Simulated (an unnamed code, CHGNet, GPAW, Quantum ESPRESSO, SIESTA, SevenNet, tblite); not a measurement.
## Running P3N5 (Imm2) (96 atoms) with Quantum ESPRESSO

Aim: run P3N5 (Imm2) (96 atoms) in Quantum ESPRESSO and see how near its forces come to a plane-wave reference.

Main program and level: Quantum ESPRESSO 7.5; the method is named at each step.

## (1) Set-up

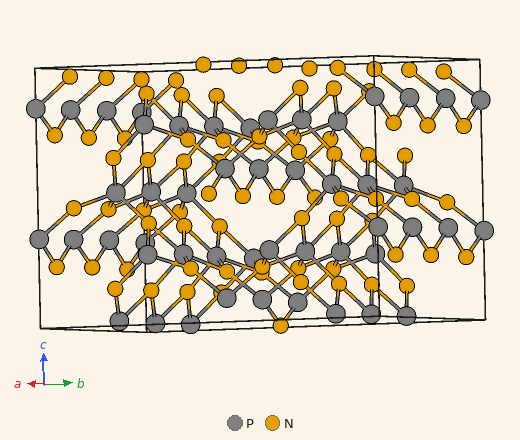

Start, viewed slightly off an axis; phosphorus grey, nitrogen orange. Bonds to atoms that aren't drawn are left out. Some periodic images of atoms are drawn too.

The cell holds 96 atoms: 36 P and 60 N. Cell: a = 7.839 Å, b = 12.872 Å, c = 8.801 Å, α = 90.0°, β = 90.0°, γ = 90.0°. It derives from P3N5 (Imm2), repeated 3×1×2. P3N5, space group Imm2, structure from the Crystallography Open Database, 3 x 1 x 2 conventional cells; positions as listed. Then every atom was moved at random, 0.02 Å r.m.s. a Cartesian component.

The yardstick, on the same geometry:

* method: Kohn-Sham DFT, PBE, PAW, plane waves (unnamed code); cutoff 420 eV, Γ point, fermi-dirac smearing of 0.05 eV; PAW set soft_2
* r.m.s. force component: 1.296 eV/Å
* longest force: 3.88 eV/Å
* pressure: 7.615 GPa
* gap (highest filled to lowest empty level): 2.546 eV
* SCF cycles: 7
* time: 11 s on 4 threads of Arm Neoverse V2, shared host
* CPU time: 42 s

## (2) PBE, sssp-1.3.0-efficiency, 60/480 Ry

Method: Kohn-Sham DFT, PBE, SSSP efficiency 1.3.0 pseudopotentials, plane waves.

pw.in reads:

```
&control
  calculation = 'scf'
  pseudo_dir = './pseudo'
  outdir = './tmp'
  disk_io = 'none'
  tprnfor = .true.
  tstress = .true.
/
&system
  ibrav = 0
  nat = 96
  ntyp = 2
  ecutwfc = 60
  ecutrho = 480
  nosym = .true.
  occupations = 'smearing'
  smearing = 'fd'
  degauss = 0.003675
/
&electrons
  conv_thr = 4.8e-07
  electron_maxstep = 100
  mixing_beta = 0.2
  mixing_mode = 'local-TF'
  diagonalization = 'david'
/
ATOMIC_SPECIES
P 30.974 P.upf
N 14.007 N.upf
CELL_PARAMETERS angstrom
7.83930 0.00000 0.00000
0.00000 12.87210 0.00000
0.00000 0.00000 8.80060
ATOMIC_POSITIONS crystal
P 0.99881 0.32021 0.26868
P 0.00218 0.68041 0.26958
P 0.16772 0.81976 0.02129
P 0.16417 0.18182 0.01962
P 0.00264 0.00269 0.34261
P 0.16467 0.49899 0.08881
N 0.16538 0.39460 0.20852
N 0.16643 0.60650 0.21281
N 0.00025 0.89467 0.45687
N 0.99612 0.10473 0.45742
N 0.16904 0.99994 0.23908
N 0.99641 0.50384 0.49418
N 0.00110 0.22321 0.14228
N 0.00410 0.77179 0.14171
N 0.16869 0.72593 0.39125
N 0.16414 0.27365 0.39124
P 0.99935 0.31854 0.76830
P 0.99443 0.68223 0.76864
P 0.16742 0.81960 0.52249
P 0.16661 0.17929 0.52320
P 0.99916 0.99986 0.84407
P 0.16756 0.50106 0.59563
N 0.16540 0.39225 0.71140
N 0.16734 0.60620 0.71164
N 0.00373 0.89394 0.95892
N 0.00231 0.10370 0.96274
N 0.16614 0.00021 0.74240
N 0.00450 0.49841 0.98987
N 0.99943 0.22544 0.64419
N 0.99963 0.77302 0.64146
N 0.16549 0.72350 0.88905
N 0.16715 0.27390 0.89241
P 0.34055 0.31743 0.27149
P 0.33090 0.68096 0.27232
P 0.49816 0.81940 0.02337
P 0.49362 0.18100 0.01840
P 0.33345 0.00042 0.34881
P 0.49994 0.49964 0.09492
N 0.49735 0.39659 0.20743
N 0.49986 0.60759 0.21005
N 0.33029 0.89460 0.46506
N 0.33134 0.10288 0.45883
N 0.49811 0.99944 0.24247
N 0.34095 0.49974 0.49170
N 0.33226 0.22687 0.13953
N 0.33316 0.77140 0.14120
N 0.50055 0.72477 0.39459
N 0.50030 0.27400 0.38795
P 0.33584 0.31667 0.77125
P 0.33245 0.68124 0.77345
P 0.49932 0.81599 0.52158
P 0.50122 0.17920 0.52482
P 0.32800 0.99922 0.84627
P 0.50283 0.49857 0.59632
N 0.49868 0.39498 0.71170
N 0.50435 0.60283 0.71215
[... 36 atom lines left out ...]
N 0.66704 0.22313 0.64134
N 0.66921 0.77413 0.63792
N 0.83343 0.72904 0.89243
N 0.83163 0.27508 0.89143
K_POINTS gamma
```

Started as:

```console
OMP_NUM_THREADS=1 mpirun -np 4 pw.x -in pw.in > output.txt
```

The program printed:

```text
Program PWSCF
     gamma-point specific algorithms are used
     one sub-group per band group will be used
     scalapack distributed-memory algorithm (size of sub-group:  2*  2 procs)
     Parallelization info
     sticks:   dense  smooth     PW     G-vecs:    dense   smooth      PW
     Min        3440    1720    430               266050    94040   11758
     Max        3444    1723    432               266056    94046   11760
     Sum       13767    6887   1723              1064209   376173   47035
     bravais-lattice index     =            0
     lattice parameter (alat)  =      14.8141  a.u.
     unit-cell volume          =    5992.8799 (a.u.)^3
     number of atoms/cell      =           96
     number of atomic types    =            2
     number of electrons       =       480.00
     number of Kohn-Sham states=          288
     kinetic-energy cutoff     =      60.0000  Ry
     charge density cutoff     =     480.0000  Ry
     scf convergence threshold =      4.8E-07
     mixing beta               =       0.2000
     number of iterations used =            8  local-TF  mixing
     Exchange-correlation= PBE
                           (   1   4   3   4   0   0   0)
     crystal axes: (cart. coord. in units of alat)
               a(1) = (   1.000000   0.000000   0.000000 )
               a(2) = (   0.000000   1.641996   0.000000 )
               a(3) = (   0.000000   0.000000   1.122626 )
     reciprocal axes: (cart. coord. in units 2 pi/alat)
               b(1) = (  1.000000  0.000000  0.000000 )
               b(2) = (  0.000000  0.609015  0.000000 )
               b(3) = (  0.000000  0.000000  0.890769 )
     PseudoPot. # 1 for P :
     Pseudo is Ultrasoft + core correction, Zval =  5.0
     PseudoPot. # 2 for N :
     Pseudo is Ultrasoft + core correction, Zval =  5.0
     atomic species   valence    mass     pseudopotential
     P                 5.00    30.97400     P ( 1.00)
     N                 5.00    14.00700     N ( 1.00)
     No symmetry found
   Cartesian axes
     number of k points=     1  Fermi-Dirac smearing, width (Ry)=  0.0037
                       cart. coord. in units 2pi/alat
        k(    1) = (   0.0000000   0.0000000   0.0000000), wk =   2.0000000
     Dense  grid:   532105 G-vectors     FFT dimensions: ( 108, 180, 120)
     Smooth grid:   188087 G-vectors     FFT dimensions: (  75, 120,  90)
     Initial potential from superposition of free atoms
     starting charge     479.9938, renormalised to     480.0000
     Starting wfcs are  384 randomized atomic wfcs
     Self-consistent Calculation
     iteration #  1     ecut=    60.00 Ry     beta= 0.20
     total energy              =   -1720.48072153 Ry
     estimated scf accuracy    <      24.31946121 Ry
     iteration #  2     ecut=    60.00 Ry     beta= 0.20
     total energy              =   -1714.22922576 Ry
     estimated scf accuracy    <      14.20473286 Ry
     iteration #  3     ecut=    60.00 Ry     beta= 0.20
     total energy              =   -1717.23989607 Ry
     estimated scf accuracy    <       0.37201147 Ry
     iteration #  4     ecut=    60.00 Ry     beta= 0.20
     total energy              =   -1717.53706541 Ry
     estimated scf accuracy    <       0.74516981 Ry
     iteration #  5     ecut=    60.00 Ry     beta= 0.20
     total energy              =   -1717.56253793 Ry
     estimated scf accuracy    <       0.21533036 Ry
     iteration #  6     ecut=    60.00 Ry     beta= 0.20
     total energy              =   -1717.58627835 Ry
     estimated scf accuracy    <       0.06970901 Ry
[...]
total energy              =   -1717.56673024 Ry
[...]
iteration # 21     ecut=    60.00 Ry     beta= 0.20
     total energy              =   -1717.56672982 Ry
     estimated scf accuracy    <       0.00000107 Ry
     iteration # 22     ecut=    60.00 Ry     beta= 0.20
     total energy              =   -1717.56672969 Ry
     estimated scf accuracy    <       0.00000156 Ry
     iteration # 23     ecut=    60.00 Ry     beta= 0.20
     End of self-consistent calculation
          k = 0.0000 0.0000 0.0000 ( 23518 PWs)   bands (ev):
   -11.4487 -11.1477 -10.6821 -10.6757 -10.4899 -10.1982 -10.1707  -9.6861
    -9.5675  -9.3746  -9.3151  -9.2737  -9.1644  -9.1013  -9.0233  -9.0016
    -8.9610  -8.8505  -8.7915  -8.7362  -8.6729  -8.4690  -8.4466  -8.3236
    -8.3109  -7.9053  -7.6390  -7.5734  -7.5524  -7.4599  -7.3744  -7.3134
    -7.2918  -7.2043  -6.5451  -6.4716  -6.3357  -6.2469  -6.1970  -6.1338
    -6.0722  -5.8687  -5.7745  -5.7667  -5.5364  -5.5043  -5.4331  -5.4215
[...]
14.5095  14.7650  14.7979  15.1847  15.2305  15.5113  15.7358  15.7654
    15.8336  15.8495  15.8783  15.9577  16.0122  16.1487  16.2210  16.3000
    16.3251  16.3659  16.4865  16.5475  16.5687  16.6545  16.7391  16.7539
     the Fermi energy is    11.5503 ev
!    total energy              =   -1717.56673010 Ry
     estimated scf accuracy    <       0.00000021 Ry
     smearing contrib. (-TS)   =      -0.00000000 Ry
     internal energy E=F+TS    =   -1717.56673010 Ry
     The total energy is F=E-TS. E is the sum of the following terms:
     one-electron contribution =     -89.94356058 Ry
     hartree contribution      =     365.97692782 Ry
     xc contribution           =    -499.97641406 Ry
     ewald contribution        =   -1493.62368327 Ry
     convergence has been achieved in  23 iterations
     Forces acting on atoms (cartesian axes, Ry/au):
     atom    1 type  1   force =     0.04896688   -0.06897521    0.09020872
     atom    2 type  1   force =    -0.01763245    0.04450336    0.10393698
     atom    3 type  1   force =    -0.03122253   -0.10136636    0.06968350
     atom    4 type  1   force =     0.01454345    0.02135705    0.09551156
     atom    5 type  1   force =    -0.04720602   -0.06110105   -0.03553180
     atom    6 type  1   force =     0.07502827    0.00664092    0.12166212
[...]
atom   94 type  2   force =    -0.00944774    0.01402724   -0.00160938
     atom   95 type  2   force =    -0.00471370   -0.10008359   -0.09727593
     atom   96 type  2   force =     0.02463064    0.04952237   -0.06405366
     Total force =     0.865981     Total SCF correction =     0.000577
     Computing stress (Cartesian axis) and pressure
          total   stress  (Ry/bohr**3)                   (kbar)     P=       79.96
   0.00096175   0.00002608   0.00009579          141.48        3.84       14.09
   0.00002608   0.00052155   0.00002912            3.84       76.72        4.28
   0.00009579   0.00002912   0.00014739           14.09        4.28       21.68
     Message from routine punch:
     Nothing written, as per user request (disk_io='none')
```

Banners, paths, timers and routine set-up lines are dropped from the logs unmarked, and long logs keep their key lines alone; longer cuts are marked.

Numbers from this run, and their distance from the reference:

```yaml
r_m_s_force_component: 1.312 eV/Å
r_m_s_difference_of_force_components: 27.62 meV/Å
longest_difference_of_force_vectors: 107.2 meV/Å
force_difference_over_r_m_s_force: 2.131 %
slope_of_forces_against_the_reference_s: 1.012
correlation_of_force_components: 0.9999
spacing_of_highest_filled_and_lowest_empty_level: 2.542 eV
gap_difference: -0.0042 eV
pressure: 7.996 GPa
pressure_difference: 0.381 GPa
```

Length of the force difference by element (eV/Å):

| element | atoms | mean | most |
| --- | --- | --- | --- |
| N | 60 | 0.036 | 0.11 |
| P | 36 | 0.052 | 0.093 |

Levels nearest the highest filled one (eV from it): -1.18, -1.15, -1.06, -1.05, -0.86, -0.83, -0.79, -0.72, -0.65, -0.52, -0.40, 0.00, 2.54, 2.73, 2.76, 2.79, 2.94, 3.03, 3.21, 3.27, 3.41, 3.44, 3.45, 3.57.

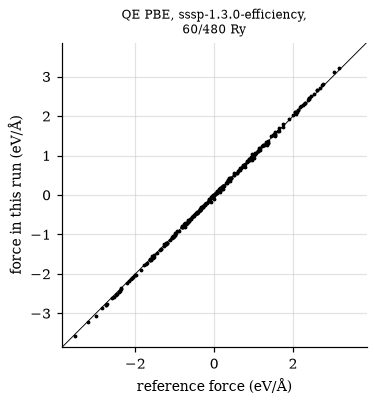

Force components against those of the reference; the line marks equality.

Local excerpt of 9 atoms (numbers count through the whole input) about N43, which has 2 bonded neighbours where the commonest count for N is 3; x, y, z are measured from there.

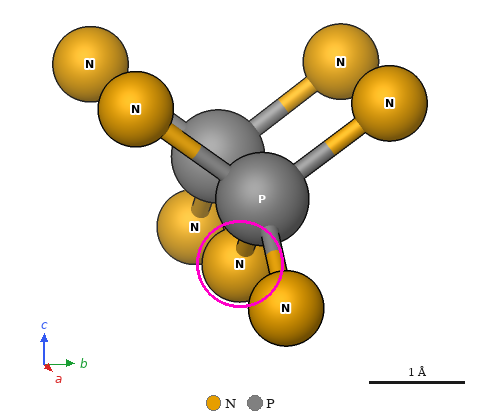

The atoms of the table, within 2.7 Å (arrows a, b, c point along x, y, z); some may hide others; the central atom is ringed.

| atom | x | y | z | distance (Å) | bonds | Fx | Fy | Fz (eV/Å) |
| --- | --- | --- | --- | --- | --- | --- | --- | --- |
| N43 | 0.00 | 0.00 | 0.00 | 0.00 | 2 | 0.34 | -0.06 | 1.28 |
| P37 | -1.29 | 0.01 | 0.94 | 1.59 | 4 | -0.30 | -1.23 | -1.54 |
| P69 | 1.32 | -0.01 | 0.92 | 1.61 | 4 | 0.52 | -0.68 | -1.25 |
| N11 | -2.58 | 0.01 | -0.03 | 2.58 | 2 | 0.14 | 0.19 | 1.31 |
| N75 | 2.63 | 0.00 | -0.03 | 2.63 | 2 | -0.01 | 0.12 | 1.49 |
| N42 | -1.31 | 1.33 | 1.90 | 2.67 | 3 | 0.44 | 0.37 | 0.76 |
| N74 | 1.33 | 1.35 | 1.90 | 2.68 | 3 | -0.60 | -1.03 | -0.36 |
| N73 | 1.33 | -1.36 | 1.92 | 2.70 | 3 | -0.37 | 1.62 | -0.91 |
| N41 | -1.32 | -1.35 | 1.96 | 2.72 | 3 | 0.85 | 1.55 | -0.74 |

Forces lie 2.1 % from the reference's.

## (3) What came out

| Quantity | Value |
| --- | --- |
| force difference from the reference | QE PBE, sssp-1.3.0-efficiency, 60/480 Ry, 2.1 % |

What this shows: PBE on plane waves or a grid with other potentials, cutoffs or grids differs from the reference by 2.1 % (QE PBE, sssp-1.3.0-efficiency, 60/480 Ry) of the r.m.s. force; this holds the reference's own error, so differences of a few per cent don't tell which side is nearer the exact PBE result (QE's 60 Ry are 816 eV, against the reference's 420 eV). PBE gaps agree with the reference's 2.55 eV within 0.005 eV. These are spacings on the run's k-points, which needn't hold the band edges. The reference's stress is far from hydrostatic: its diagonal is 13.4, 7.5, 2.0 GPa, compression counted positive. The reference's pressure of 7.6 GPa belongs to a cell and atoms that aren't relaxed at this level. The electronic-structure runs sample only Γ, in a cell whose shortest periodic width is 8 Å.

[Also dropped from logs without a mark: logging warnings of Python, and SIESTA's first energy breakdown and zero terms.]

[Logs are printed without paths, hosts, clocks, repeated set-up lines and the standing remarks that a program may print on its own settings, such as how far it seeks lower states.]

[Hosts, paths, dates, database ids (printed as entryN), source tags and the programs' standing remarks are cut or masked in the printed files.]
